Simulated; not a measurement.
**Pm²⁺ in [Xe] 4f5: an all-electron calculation**

Wanted: eigenvalues, radial structure and energy terms of the promethium ion Pm2+.

Method: Dirac Kohn-Sham, exchange-only LDA, spin-unpolarised, spherical densities, point nucleus; open shells fill j = l - 1/2 first. Code: a radial shooting solver on a logarithmic mesh, Libxc functionals.

### Step 1. The system

```
element       : promethium (Z = 61)
charge        : +2
electrons     : 59
configuration : [Xe] 4f5
```

In the logs a row gives level, spin channel, occupation and eigenvalue; Etot, Ekin, Encl (electron-nucleus), Eh (Hartree) and Exc are energies, all in hartree; err is the last residual, it the number of iterations.

### Step 2. The run

Input:

```text
Z 61
configuration [Xe] 4f5
relativity Dirac
functional lda,
spin unpolarised
j_filling energy
nucleus point
c 137.035999084
```

The log of the run:

```text
1s1/2   1   2.0000       -1651.76767061
2s1/2   1   2.0000        -268.79790618
2p1/2   1   2.0000        -254.66100200
2p3/2   1   4.0000        -234.09843018
3s1/2   1   2.0000         -58.90674256
3p1/2   1   2.0000         -52.83502580
3p3/2   1   4.0000         -48.70290992
3d3/2   1   4.0000         -38.11493891
3d5/2   1   6.0000         -37.21856363
4s1/2   1   2.0000         -12.02547289
4p1/2   1   2.0000          -9.71711988
4p3/2   1   4.0000          -8.81026551
4d3/2   1   4.0000          -5.00881136
4d5/2   1   6.0000          -4.84785834
4f5/2   1   5.0000          -0.51445615
4f7/2   1   0.0000          -0.49717150
5s1/2   1   2.0000          -1.97053494
5p1/2   1   2.0000          -1.35118731
5p3/2   1   4.0000          -1.22877559
Etot -10013.556567950181
Ekin 10831.223308083974
Encl -24491.265693809117
Eh 3862.7529489204812
Exc -216.26713114551956
err 2.5179351195339696e-09
it 14
```

### Step 3. Shells

From the orbitals of this run (lengths in bohr):

```
level  occupation  energy (eV)      <r>  outermost maximum (interpolated)  90 % within  nodes
1s1/2           2       -44947  0.02319                            0.0148       0.0419      0
2s1/2           2      -7314.4  0.09852                            0.0840        0.153      1
2p1/2           2      -6929.7  0.08248                            0.0637        0.136      0
2p3/2           4      -6370.1  0.08899                            0.0693        0.144      0
3s1/2           2      -1602.9   0.2605                             0.239        0.383      2
3p1/2           2      -1437.7   0.2500                             0.226        0.376      1
3p3/2           4      -1325.3   0.2627                             0.238        0.393      1
3d3/2           4      -1037.2   0.2340                             0.190        0.366      0
3d5/2           6      -1012.8   0.2380                             0.193        0.371      0
4s1/2           2      -327.23   0.5934                             0.552        0.853      3
4p1/2           2      -264.42   0.6085                             0.559        0.887      2
4p3/2           4      -239.74   0.6375                             0.585        0.928      2
4d3/2           4      -136.30   0.6834                             0.598         1.03      1
4d5/2           6      -131.92   0.6938                             0.607         1.04      1
5s1/2           2      -53.621    1.440                              1.29         2.08      4
5p1/2           2      -36.768    1.624                              1.41         2.38      3
5p3/2           4      -33.437    1.716                              1.49         2.52      3
4f5/2           5      -13.999    1.038                             0.635         1.84      0
4f7/2           0      -13.529    1.056                             0.641         1.87      0
```

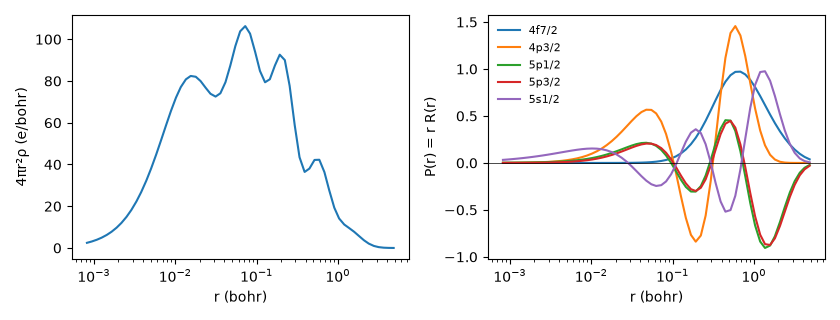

Left: shells in the radial density. Right: radial functions of the outer levels.

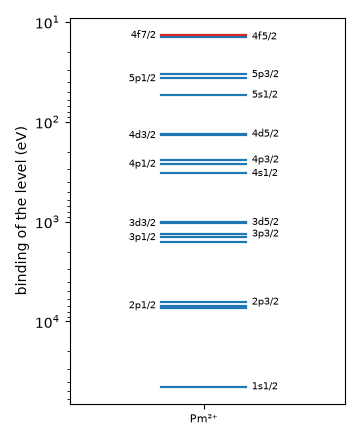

Level scheme on a logarithmic scale; filled levels blue, empty ones red.

Radial Coulomb (F) and exchange (G) integrals, eV:

```
integral        shells   value
      F0  4f5/2, 4f5/2  24.854
      F2  4f5/2, 4f5/2  11.315
      F4  4f5/2, 4f5/2   7.006
      F6  4f5/2, 4f5/2   5.015
      F0  4f5/2, 5p3/2  16.775
      F2  4f5/2, 5p3/2   6.066
      G2  4f5/2, 5p3/2   3.566
      G4  4f5/2, 5p3/2   2.661
      F0  4f5/2, 5p1/2  17.512
      F2  4f5/2, 5p1/2   6.566
```

X-ray form factor f at sin θ/λ (1/Å): 0.05: 58.25, 0.15: 53.16, 0.25: 46.31, 0.4: 37.62, 0.6: 29.57, 1: 19.88, 1.5: 14.54.

### Step 4. What came out

```
                        quantity                   value
                    total energy     -10013.5566 hartree
exchange-correlation share of it                  2.16 %
                            −T/E                  1.0817
          highest occupied level       4f5/2, -13.999 eV
    most extended occupied level  5p3/2, <r> = 1.72 bohr
 radius at density 0.001 e/bohr³               3.59 bohr
    maxima of the radial density                       4
         ionisation energy, NIST     22.4 (semi-emp.) eV
```

5 principal shells are occupied and 4 maxima appear in the radial density; where shells overlap, one shows as a shoulder or not at all. Relativity lifts −T/E to 1.082. Minus the highest eigenvalue, 13.999 eV, is 62 % of the tabulated ionisation energy (22.4 eV); the potential of a semilocal functional falls off too fast, so its top eigenvalue is too shallow. Spin polarisation and multiplet splitting are left out.

The run behind this took 0.16 s of wall time on one thread (processor not recorded).
